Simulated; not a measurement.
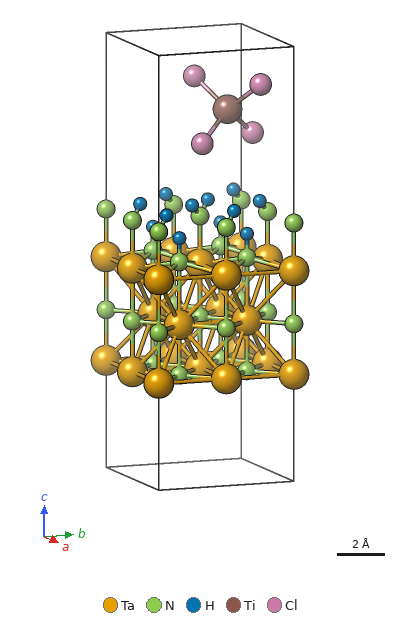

Figure 1. The input geometry (ball-and-stick view of the cell of the calculation, with the vacuum cut short, seen slightly off an axis). An atom can appear more than once, as a periodic image.

Ta12TiH12N16Cl4: geometry relaxation (part 1 of 4)

- system: Ta12TiH12N16Cl4 (slab, 45 atoms in the cell)
- method: DFT PBE+D3(BJ), scalar-relativistic, plane waves, PAW, no spin polarisation

The structure derives from an entry of the Crystallography Open Database. The input holds or restrains some coordinates. Forces given for the steps count only the free coordinates. It belongs to a series of runs on one base structure; here: 1 TiCl4 a cell, flat, over a hollow H-H-H site.

The program's output
```
Engine: dft, aarch64-unknown-linux-gnu
Pseudopotentials: kind: paw
Pseudopotential: Ta, paw, valence charge 13, recommended cutoff 420 eV (normal), Ta.paw
Pseudopotential: N, paw, valence charge 5, recommended cutoff 420 eV (normal), N.paw
Pseudopotential: H, paw, valence charge 1, recommended cutoff 420 eV (normal), H.paw
Pseudopotential: Ti, paw, valence charge 12, recommended cutoff 420 eV (normal), Ti.paw
Pseudopotential: Cl, paw, valence charge 7, recommended cutoff 420 eV (normal), Cl.paw
Functional definition: PBE
  parameter kappa = 0.804
  parameter beta = 0.06672455060314922
  exchange = pbe_x(kappa = kappa, mu = beta*pi^2/3)
  correlation = pbe_c(beta = beta)
Crystal: 45 atoms, lattice volume = 1070.097 Å³
Basis set: ecut = 420 eV, 20977 PW (Γ), exchange–correlation on 90×90×384 points (8 copies of the dense FFT grid, shifted against one another)
Bands: 189, of which v1, the nominal top of the filled ones, is band 144 counted from 1 (143 counted from 0)
Symmetry: 1 space group operations
Space group: P1 (ITA 1), of the structure as read, at distance tolerance 1.0e-4 Å
k-points: 5 of 9 (time reversal used)
Non-local potential: Ta, projectors of the file, l = 0: 3, l = 1: 2, l = 2: 2, l = 3: 1
Non-local potential: N, projectors of the file, l = 0: 2, l = 1: 2, l = 2: 1
Non-local potential: H, projectors of the file, l = 0: 2, l = 1: 1
Non-local potential: Ti, projectors of the file, l = 0: 3, l = 1: 2, l = 2: 3, l = 3: 1
Non-local potential: Cl, projectors of the file, l = 0: 2, l = 1: 2, l = 2: 2
PAW form: soft (Blöchl's): semilocal exchange-correlation on the pseudo side does not see the compensation charge
PAW one-centre angular grid: Ta, 590 points (default); XC on 64 Gauss nodes
PAW one-centre angular grid: N, 110 points (default); XC on 64 Gauss nodes
PAW one-centre angular grid: H, 110 points (default); XC on 64 Gauss nodes
PAW one-centre angular grid: Ti, 590 points (default); XC on 64 Gauss nodes
PAW one-centre angular grid: Cl, 110 points (default); XC on 64 Gauss nodes
Initial density: superposition of atomic densities (neutral atoms: chi_scale 0, normalization atom), corrected by the library's trained network
Initial wavefunctions: pseudopotential atomic-orbital guess
Functional: x = pbe(κ = 0.804, μ = 0.2195149727645171), c = pbe(β = 0.06672455060314922)
SCF iter   1: F=—  HF=-132376.105189 eV  |F-HF|=—  |Δ(HF+E_count)|=         —  Δρ=5.43e-2  dr2=2.31e2  ethr=1.77e-3  p=-0.134 e·Å  D=-2.27e-2 V/Å  ΔV_dip=0.63 eV  dr2_dipole=1.14e2  V_vac-E_F(+/−)=4.42/3.79 eV  ⟨swp⟩=7.4  Hψ=4391  notcnv=0  defer=20
efield: sawtooth ramp at fractional position 0.9807 (placed from the atoms, in the widest stretch of the axis that holds none; the zero of the levels goes with the place), width 0.0400; the density the first Hamiltonian is built on has a dipole p = -0.134 e·Å; the dipole correction subtracts the counter field D = -2.27e-2 V/Å, which shifts the + side's vacuum level by +0.63 eV against the − side's; the planar-averaged density in the ramp window peaks in size at 1.2e-5 e/Å³
preconditioner: auto → LDOS  [insulator: Δε(μ)=0.176 eV  Ē_g=9.839 eV  σ=0.100 eV  W_gap=0.67  n_scr=174 (ndim 8)  ℏωp=15.4 eV  f_vac=0.521  D(μ)=6.70/eV (n_scr^D=20)  ε∞_Penn≈3.4  β→1.0]
SCF iter   2: F=—  HF=-133329.208226 eV  |F-HF|=—  |Δ(HF+E_count)|=    9.53e2  Δρ=2.66e-1  dr2=1.89e4  ethr=1.77e-3  p=-8.109 e·Å  D=-1.37e0 V/Å  ΔV_dip=38.16 eV  dr2_dipole=1.23e4  V_vac-E_F(+/−)=39.61/1.45 eV  ⟨swp⟩=8.6  Hψ=3457  notcnv=0  defer=165  recentre
SCF iter   3: F=—  HF=-132376.224220 eV  |F-HF|=—  |Δ(HF+E_count)|=    9.53e2  Δρ=2.33e-2  dr2=1.35e1  ethr=1.77e-3  p=-0.005 e·Å  D=-8.54e-4 V/Å  ΔV_dip=0.02 eV  dr2_dipole=2.41e-1  V_vac-E_F(+/−)=3.53/3.50 eV  ⟨swp⟩=4.0  Hψ=2811  notcnv=0  defer=179
SCF iter   4: F=—  HF=-132374.915949 eV  |F-HF|=—  |Δ(HF+E_count)|=    1.31e0  Δρ=1.69e-2  dr2=6.10e0  ethr=1.77e-3  p=-0.245 e·Å  D=-4.15e-2 V/Å  ΔV_dip=1.15 eV  dr2_dipole=7.99e-2  V_vac-E_F(+/−)=4.73/3.57 eV  ⟨swp⟩=2.6  Hψ=1261  notcnv=0  defer=178
SCF iter   5: F=—  HF=-132374.335315 eV  |F-HF|=—  |Δ(HF+E_count)|=   5.81e-1  Δρ=8.71e-3  dr2=2.72e0  ethr=1.77e-3  p=-0.424 e·Å  D=-7.18e-2 V/Å  ΔV_dip=2.00 eV  dr2_dipole=1.02e0  V_vac-E_F(+/−)=5.69/3.69 eV  ⟨swp⟩=2.2  Hψ=1488  notcnv=0  defer=180
SCF iter   6: F=—  HF=-132374.380485 eV  |F-HF|=—  |Δ(HF+E_count)|=   4.52e-2  Δρ=6.93e-3  dr2=2.32e0  ethr=9.43e-4  p=-0.511 e·Å  D=-8.63e-2 V/Å  ΔV_dip=2.40 eV  dr2_dipole=1.14e0  V_vac-E_F(+/−)=6.16/3.76 eV  ⟨swp⟩=1.2  Hψ=1058  notcnv=0  defer=182
SCF iter   7: F=—  HF=-132374.282997 eV  |F-HF|=—  |Δ(HF+E_count)|=   9.75e-2  Δρ=3.76e-3  dr2=1.73e0  ethr=8.06e-4  p=-0.469 e·Å  D=-7.93e-2 V/Å  ΔV_dip=2.21 eV  dr2_dipole=1.04e0  V_vac-E_F(+/−)=6.03/3.82 eV  ⟨swp⟩=2.0  Hψ=873  notcnv=0  defer=182
SCF iter   8: F=—  HF=-132374.181380 eV  |F-HF|=—  |Δ(HF+E_count)|=   1.02e-1  Δρ=2.18e-3  dr2=1.29e0  ethr=6.01e-4  p=-0.419 e·Å  D=-7.09e-2 V/Å  ΔV_dip=1.97 eV  dr2_dipole=8.52e-1  V_vac-E_F(+/−)=5.82/3.85 eV  ⟨swp⟩=2.0  Hψ=819  notcnv=0  defer=182
SCF iter   9: F=—  HF=-132373.997115 eV  |F-HF|=—  |Δ(HF+E_count)|=   1.84e-1  Δρ=1.93e-3  dr2=6.01e-1  ethr=4.49e-4  p=-0.272 e·Å  D=-4.59e-2 V/Å  ΔV_dip=1.28 eV  dr2_dipole=3.50e-1  V_vac-E_F(+/−)=5.13/3.85 eV  ⟨swp⟩=3.6  Hψ=1163  notcnv=0  defer=164
SCF iter  10: F=—  HF=-132376.198518 eV  |F-HF|=—  |Δ(HF+E_count)|=    2.20e0  Δρ=5.38e-2  dr2=2.05e2  ethr=2.09e-4  p=-0.014 e·Å  D=-2.39e-3 V/Å  ΔV_dip=0.07 eV  dr2_dipole=9.81e1  V_vac-E_F(+/−)=4.19/4.12 eV  ⟨swp⟩=2.0  Hψ=1269  notcnv=0  defer=159  recentre
SCF iter  11: F=—  HF=-132374.055524 eV  |F-HF|=—  |Δ(HF+E_count)|=    2.14e0  Δρ=3.84e-3  dr2=9.88e-1  ethr=2.09e-4  p=-0.321 e·Å  D=-5.42e-2 V/Å  ΔV_dip=1.51 eV  dr2_dipole=5.13e-1  V_vac-E_F(+/−)=5.30/3.80 eV  ⟨swp⟩=2.6  Hψ=1524  notcnv=0  defer=157
SCF iter  12: F=—  HF=-132375.161830 eV  |F-HF|=—  |Δ(HF+E_count)|=    1.11e0  Δρ=5.29e-2  dr2=1.91e2  ethr=2.09e-4  p=-0.061 e·Å  D=-1.04e-2 V/Å  ΔV_dip=0.29 eV  dr2_dipole=9.06e1  V_vac-E_F(+/−)=4.47/4.19 eV  ⟨swp⟩=2.6  Hψ=1332  notcnv=0  defer=151  recentre
SCF iter  13: F=—  HF=-132373.939535 eV  |F-HF|=—  |Δ(HF+E_count)|=    1.22e0  Δρ=2.49e-3  dr2=5.35e-1  ethr=2.09e-4  p=-0.219 e·Å  D=-3.71e-2 V/Å  ΔV_dip=1.03 eV  dr2_dipole=2.89e-1  V_vac-E_F(+/−)=4.86/3.82 eV  ⟨swp⟩=2.0  Hψ=1204  notcnv=0  defer=158
SCF iter  14: F=—  HF=-132373.938332 eV  |F-HF|=—  |Δ(HF+E_count)|=   1.20e-3  Δρ=7.30e-3  dr2=3.87e0  ethr=1.86e-4  p=-0.154 e·Å  D=-2.60e-2 V/Å  ΔV_dip=0.72 eV  dr2_dipole=1.99e0  V_vac-E_F(+/−)=4.61/3.89 eV  ⟨swp⟩=1.0  Hψ=770  notcnv=0  defer=158  recentre
SCF iter  15: F=—  HF=-132373.913304 eV  |F-HF|=—  |Δ(HF+E_count)|=   2.50e-2  Δρ=9.16e-4  dr2=4.01e-2  ethr=1.86e-4  p=-0.180 e·Å  D=-3.05e-2 V/Å  ΔV_dip=0.85 eV  dr2_dipole=1.86e-2  V_vac-E_F(+/−)=4.69/3.84 eV  ⟨swp⟩=1.4  Hψ=1096  notcnv=0  defer=151
SCF iter  16: F=—  HF=-132373.912542 eV  |F-HF|=—  |Δ(HF+E_count)|=   7.62e-4  Δρ=4.04e-4  dr2=8.98e-3  ethr=1.39e-5  p=-0.177 e·Å  D=-2.99e-2 V/Å  ΔV_dip=0.83 eV  dr2_dipole=4.59e-3  V_vac-E_F(+/−)=4.68/3.85 eV  ⟨swp⟩=1.0  Hψ=782  notcnv=0  defer=151
SCF iter  17: F=—  HF=-132373.920670 eV  |F-HF|=—  |Δ(HF+E_count)|=   8.13e-3  Δρ=3.85e-3  dr2=1.05e0  ethr=3.12e-6  p=-0.160 e·Å  D=-2.70e-2 V/Å  ΔV_dip=0.75 eV  dr2_dipole=5.35e-1  V_vac-E_F(+/−)=4.64/3.88 eV  ⟨swp⟩=2.0  Hψ=915  notcnv=0  defer=151
SCF iter  18: F=—  HF=-132373.917108 eV  |F-HF|=—  |Δ(HF+E_count)|=   3.56e-3  Δρ=2.77e-3  dr2=5.38e-1  ethr=3.12e-6  p=-0.162 e·Å  D=-2.74e-2 V/Å  ΔV_dip=0.76 eV  dr2_dipole=2.71e-1  V_vac-E_F(+/−)=4.64/3.88 eV  ⟨swp⟩=1.0  Hψ=782  notcnv=0  defer=151
SCF iter  19: F=—  HF=-132373.912787 eV  |F-HF|=—  |Δ(HF+E_count)|=   4.32e-3  Δρ=2.38e-4  dr2=3.62e-3  ethr=3.12e-6  p=-0.171 e·Å  D=-2.89e-2 V/Å  ΔV_dip=0.80 eV  dr2_dipole=1.38e-3  V_vac-E_F(+/−)=4.67/3.86 eV  ⟨swp⟩=1.0  Hψ=782  notcnv=0  defer=151
SCF iter  20: F=—  HF=-132373.915528 eV  |F-HF|=—  |Δ(HF+E_count)|=   2.74e-3  Δρ=1.64e-3  dr2=1.91e-1  ethr=1.26e-6  p=-0.180 e·Å  D=-3.05e-2 V/Å  ΔV_dip=0.85 eV  dr2_dipole=1.00e-1  V_vac-E_F(+/−)=4.71/3.86 eV  ⟨swp⟩=2.0  Hψ=947  notcnv=0  defer=151  recentre
SCF iter  21: F=—  HF=-132373.913409 eV  |F-HF|=—  |Δ(HF+E_count)|=   2.12e-3  Δρ=8.86e-4  dr2=5.60e-2  ethr=1.26e-6  p=-0.175 e·Å  D=-2.96e-2 V/Å  ΔV_dip=0.82 eV  dr2_dipole=2.92e-2  V_vac-E_F(+/−)=4.69/3.86 eV  ⟨swp⟩=1.0  Hψ=844  notcnv=0  defer=151
SCF iter  22: F=—  HF=-132373.912756 eV  |F-HF|=—  |Δ(HF+E_count)|=   6.53e-4  Δρ=1.74e-4  dr2=2.19e-3  ethr=1.26e-6  p=-0.172 e·Å  D=-2.90e-2 V/Å  ΔV_dip=0.81 eV  dr2_dipole=1.16e-3  V_vac-E_F(+/−)=4.68/3.87 eV  ⟨swp⟩=1.0  Hψ=1028  notcnv=0  defer=151
SCF iter  23: F=—  HF=-132373.912734 eV  |F-HF|=—  |Δ(HF+E_count)|=   2.20e-5  Δρ=3.42e-5  dr2=7.43e-5  ethr=7.60e-7  p=-0.171 e·Å  D=-2.88e-2 V/Å  ΔV_dip=0.80 eV  dr2_dipole=3.34e-5  V_vac-E_F(+/−)=4.67/3.87 eV  ⟨swp⟩=1.0  Hψ=782  notcnv=0  defer=151
SCF iter  24: F=-132373.912729 eV  HF=-132373.912734 eV  |F-HF|=4.91e-6  |Δ(HF+E_count)|=   6.28e-7  Δρ=8.18e-6  dr2=3.61e-6  ethr=1.39e-8  p=-0.170 e·Å  D=-2.88e-2 V/Å  ΔV_dip=0.80 eV  dr2_dipole=1.58e-6  V_vac-E_F(+/−)=4.67/3.87 eV  ⟨swp⟩=17.6  Hψ=4248  notcnv=0
SCF 1 converged in 24 iterations: F = -132373.912729 eV  dr2 = 3.61e-6
  greatest PAW one-centre occupation: 0.999 electrons in one spin orbital (limit 2), on the Ta atom at site 17 (counted from 0), in its partial waves of l = 0
relax step   1: F+E_penalty+E_count = -132373.91272873 eV  Δ(F+E_penalty+E_count) = +0.000e0 eV  max|allowed force component| = 8.763e-1 eV/Å  Δτ_max = 0.0000 Å  (24 SCF iters, dr2 threshold 4.00e-5 eV, accepted)
Initial density: handed on by an earlier stage of this run
Initial wavefunctions: those handed on with the density
iter 1 solved again at ethr=1.27e-4 eV; its pass at ethr=3.10e-3 eV (dr2=3.66e-1 eV) is discarded
SCF iter   1: F=—  HF=-132374.089648 eV  |F-HF|=—  |Δ(HF+E_count)|=         —  Δρ=4.31e-3  dr2=3.13e-1  ethr=1.27e-4  p=-0.170 e·Å  D=-2.88e-2 V/Å  ΔV_dip=0.80 eV  dr2_dipole=5.05e-2  V_vac-E_F(+/−)=4.67/3.87 eV  ⟨swp⟩=1.8  Hψ=3014  notcnv=0  defer=48
efield: sawtooth ramp at fractional position 0.9807 (handed on by an earlier solve), width 0.0400; the density the first Hamiltonian is built on has a dipole p = -0.170 e·Å; the dipole correction subtracts the counter field D = -2.88e-2 V/Å, which shifts the + side's vacuum level by +0.80 eV against the − side's; the planar-averaged density in the ramp window peaks in size at 6.2e-6 e/Å³
preconditioner: auto → LDOS  [metal: Δε(μ)=0.068 eV  Ē_g=9.712 eV  σ=0.100 eV  W_gap=0.37  n_scr=174 (ndim 8)  ℏωp=15.4 eV  f_vac=0.516  D(μ)=16.04/eV (n_scr^D=86)  β→1.0]
SCF iter   2: F=—  HF=-132374.078209 eV  |F-HF|=—  |Δ(HF+E_count)|=   1.14e-2  Δρ=2.07e-3  dr2=1.40e-1  ethr=1.09e-4  p=-0.172 e·Å  D=-2.91e-2 V/Å  ΔV_dip=0.81 eV  dr2_dipole=3.12e-2  V_vac-E_F(+/−)=4.69/3.88 eV  ⟨swp⟩=2.2  Hψ=1355  notcnv=0  defer=48
SCF iter   3: F=—  HF=-132374.058541 eV  |F-HF|=—  |Δ(HF+E_count)|=   1.97e-2  Δρ=7.31e-4  dr2=6.05e-3  ethr=4.86e-5  p=-0.170 e·Å  D=-2.88e-2 V/Å  ΔV_dip=0.80 eV  dr2_dipole=2.63e-6  V_vac-E_F(+/−)=4.67/3.87 eV  ⟨swp⟩=2.0  Hψ=1207  notcnv=0  defer=48
SCF iter   4: F=—  HF=-132374.058016 eV  |F-HF|=—  |Δ(HF+E_count)|=   5.25e-4  Δρ=4.34e-4  dr2=3.12e-3  ethr=2.10e-6  p=-0.172 e·Å  D=-2.91e-2 V/Å  ΔV_dip=0.81 eV  dr2_dipole=3.67e-4  V_vac-E_F(+/−)=4.68/3.87 eV  ⟨swp⟩=3.0  Hψ=1642  notcnv=0  defer=52
SCF iter   5: F=—  HF=-132374.057878 eV  |F-HF|=—  |Δ(HF+E_count)|=   1.37e-4  Δρ=2.56e-4  dr2=1.44e-3  ethr=1.08e-6  p=-0.173 e·Å  D=-2.92e-2 V/Å  ΔV_dip=0.81 eV  dr2_dipole=2.45e-4  V_vac-E_F(+/−)=4.69/3.87 eV  ⟨swp⟩=2.0  Hψ=1063  notcnv=0  defer=52
SCF iter   6: F=—  HF=-132374.057915 eV  |F-HF|=—  |Δ(HF+E_count)|=   3.65e-5  Δρ=1.94e-4  dr2=1.14e-3  ethr=4.99e-7  p=-0.173 e·Å  D=-2.93e-2 V/Å  ΔV_dip=0.82 eV  dr2_dipole=3.16e-4  V_vac-E_F(+/−)=4.69/3.87 eV  ⟨swp⟩=1.2  Hψ=816  notcnv=0  defer=53
SCF iter   7: F=—  HF=-132374.057934 eV  |F-HF|=—  |Δ(HF+E_count)|=   1.91e-5  Δρ=5.99e-5  dr2=5.67e-5  ethr=3.97e-7  p=-0.174 e·Å  D=-2.95e-2 V/Å  ΔV_dip=0.82 eV  dr2_dipole=1.03e-5  V_vac-E_F(+/−)=4.70/3.87 eV  ⟨swp⟩=1.2  Hψ=783  notcnv=0  defer=53
SCF iter   8: F=-132374.057940 eV  HF=-132374.057939 eV  |F-HF|=1.01e-6  |Δ(HF+E_count)|=   4.87e-6  Δρ=1.23e-5  dr2=3.95e-6  ethr=1.67e-8  p=-0.174 e·Å  D=-2.95e-2 V/Å  ΔV_dip=0.82 eV  dr2_dipole=1.94e-6  V_vac-E_F(+/−)=4.70/3.87 eV  ⟨swp⟩=15.6  Hψ=4700  notcnv=0
SCF 2 converged in 8 iterations: F = -132374.057940 eV  dr2 = 3.95e-6
[... from here on the iterations of each SCF are left out, up to the last one ...]
relax step   2: F+E_penalty+E_count = -132374.05793993 eV  Δ(F+E_penalty+E_count) = -1.452e-1 eV  max|allowed force component| = 2.096e-1 eV/Å  Δτ_max = 0.1946 Å  (8 SCF iters, dr2 threshold 4.80e-5 eV, accepted)
[... from here on the SCF iterations and repeated set-up lines of each step are left out, up to the last step ...]
SCF 3 converged in 10 iterations: F = -132374.109276 eV  dr2 = 1.86e-6
relax step   3: F+E_penalty+E_count = -132374.10927566 eV  Δ(F+E_penalty+E_count) = -5.134e-2 eV  max|allowed force component| = 1.050e-1 eV/Å  Δτ_max = 0.1996 Å  (10 SCF iters, dr2 threshold 2.75e-6 eV, accepted)
SCF 4 converged in 11 iterations: F = -132374.134491 eV  dr2 = 2.03e-8
relax step   4: F+E_penalty+E_count = -132374.13449139 eV  Δ(F+E_penalty+E_count) = -2.522e-2 eV  max|allowed force component| = 1.385e-1 eV/Å  Δτ_max = 0.2000 Å  (11 SCF iters, accepted)
SCF 5 converged in 9 iterations: F = -132374.161579 eV  dr2 = 4.20e-6
relax step   5: F+E_penalty+E_count = -132374.16157902 eV  Δ(F+E_penalty+E_count) = -2.709e-2 eV  max|allowed force component| = 4.463e-1 eV/Å  Δτ_max = 0.1930 Å  (9 SCF iters, dr2 threshold 4.81e-6 eV, accepted)
SCF 6 converged in 6 iterations: F = -132374.193803 eV  dr2 = 6.61e-5
relax step   6: F+E_penalty+E_count = -132374.19380285 eV  Δ(F+E_penalty+E_count) = -3.222e-2 eV  max|allowed force component| = 8.497e-1 eV/Å  Δτ_max = 0.1946 Å  (6 SCF iters, dr2 threshold 1.00e-4 eV, accepted)
SCF 7 converged in 7 iterations: F = -132374.357788 eV  dr2 = 1.42e-5
relax step   7: F+E_penalty+E_count = -132374.35778750 eV  Δ(F+E_penalty+E_count) = -1.640e-1 eV  max|allowed force component| = 5.626e-1 eV/Å  Δτ_max = 0.2000 Å  (7 SCF iters, dr2 threshold 1.00e-4 eV, accepted)
SCF 8 converged in 6 iterations: F = -132374.503877 eV  dr2 = 2.55e-5
relax step   8: F+E_penalty+E_count = -132374.50387738 eV  Δ(F+E_penalty+E_count) = -1.461e-1 eV  max|allowed force component| = 2.134e-1 eV/Å  Δτ_max = 0.2000 Å  (6 SCF iters, dr2 threshold 1.00e-4 eV, accepted)
SCF 9 converged in 10 iterations: F = -132374.568643 eV  dr2 = 7.02e-7
relax step   9: F+E_penalty+E_count = -132374.56864257 eV  Δ(F+E_penalty+E_count) = -6.477e-2 eV  max|allowed force component| = 3.764e-1 eV/Å  Δτ_max = 0.2000 Å  (10 SCF iters, dr2 threshold 6.55e-6 eV, accepted)
SCF 10 converged in 9 iterations: F = -132374.674973 eV  dr2 = 1.16e-5
relax step  10: F+E_penalty+E_count = -132374.67497321 eV  Δ(F+E_penalty+E_count) = -1.063e-1 eV  max|allowed force component| = 5.279e-1 eV/Å  Δτ_max = 0.2000 Å  (9 SCF iters, dr2 threshold 2.04e-5 eV, accepted)
SCF 11 converged in 7 iterations: F = -132374.722464 eV  dr2 = 6.24e-5
relax step  11: F+E_penalty+E_count = -132374.72246366 eV  Δ(F+E_penalty+E_count) = -4.749e-2 eV  max|allowed force component| = 6.810e-1 eV/Å  Δτ_max = 0.1947 Å  (7 SCF iters, dr2 threshold 1.00e-4 eV, accepted)
SCF 12 converged in 6 iterations: F = -132374.762212 eV  dr2 = 5.05e-5
relax step  12: F+E_penalty+E_count = -132374.76221155 eV  Δ(F+E_penalty+E_count) = -3.975e-2 eV  max|allowed force component| = 2.861e-1 eV/Å  Δτ_max = 0.0916 Å  (6 SCF iters, dr2 threshold 1.00e-4 eV, accepted)
SCF 13 converged in 6 iterations: F = -132374.775461 eV  dr2 = 7.93e-6
relax step  13: F+E_penalty+E_count = -132374.77546137 eV  Δ(F+E_penalty+E_count) = -1.325e-2 eV  max|allowed force component| = 2.370e-1 eV/Å  Δτ_max = 0.0273 Å  (6 SCF iters, dr2 threshold 1.45e-5 eV, accepted)
SCF 14 converged in 8 iterations: F = -132374.891499 eV  dr2 = 6.12e-6
relax step  14: F+E_penalty+E_count = -132374.89149868 eV  Δ(F+E_penalty+E_count) = -1.160e-1 eV  max|allowed force component| = 4.774e-1 eV/Å  Δτ_max = 0.1958 Å  (8 SCF iters, dr2 threshold 9.92e-6 eV, accepted)
SCF 15 converged in 6 iterations: F = -132374.824501 eV  dr2 = 7.35e-5
relax step  15: F+E_penalty+E_count = -132374.82450088 eV  Δ(F+E_penalty+E_count) = +6.700e-2 eV  max|allowed force component| = 9.143e-1 eV/Å  Δτ_max = 0.1944 Å  (6 SCF iters, dr2 threshold 1.00e-4 eV, rejected (line search))
SCF 16 converged in 11 iterations: F = -132374.977192 eV  dr2 = 3.07e-8
relax step  16: F+E_penalty+E_count = -132374.97719220 eV  Δ(F+E_penalty+E_count) = -8.569e-2 eV  max|allowed force component| = 2.460e-1 eV/Å  Δτ_max = 0.0972 Å  (11 SCF iters, accepted)
SCF 17 converged in 6 iterations: F = -132374.996254 eV  dr2 = 1.53e-5
relax step  17: F+E_penalty+E_count = -132374.99625354 eV  Δ(F+E_penalty+E_count) = -1.906e-2 eV  max|allowed force component| = 8.357e-2 eV/Å  Δτ_max = 0.1000 Å  (6 SCF iters, dr2 threshold 1.61e-5 eV, accepted)
SCF 18 converged in 8 iterations: F = -132374.997934 eV  dr2 = 9.81e-8
relax step  18: F+E_penalty+E_count = -132374.99793449 eV  Δ(F+E_penalty+E_count) = -1.681e-3 eV  max|allowed force component| = 1.518e-1 eV/Å  Δτ_max = 0.0892 Å  (8 SCF iters, accepted)
SCF 19 converged in 6 iterations: F = -132375.002219 eV  dr2 = 2.23e-6
```

Run time: the PBE+D3(BJ) relaxation behind this (45 atoms in its input) took 6.5 min on 8 threads of Arm Neoverse V2, with a peak memory of 4.4 GiB. Command: `dft run input.yaml --threads 8 --pin off --max-ram 20480MiB --backend cpu --events-out ev --progress --plain --runs-dir out`. The host was shared, so the time is rough. The program was a development build.
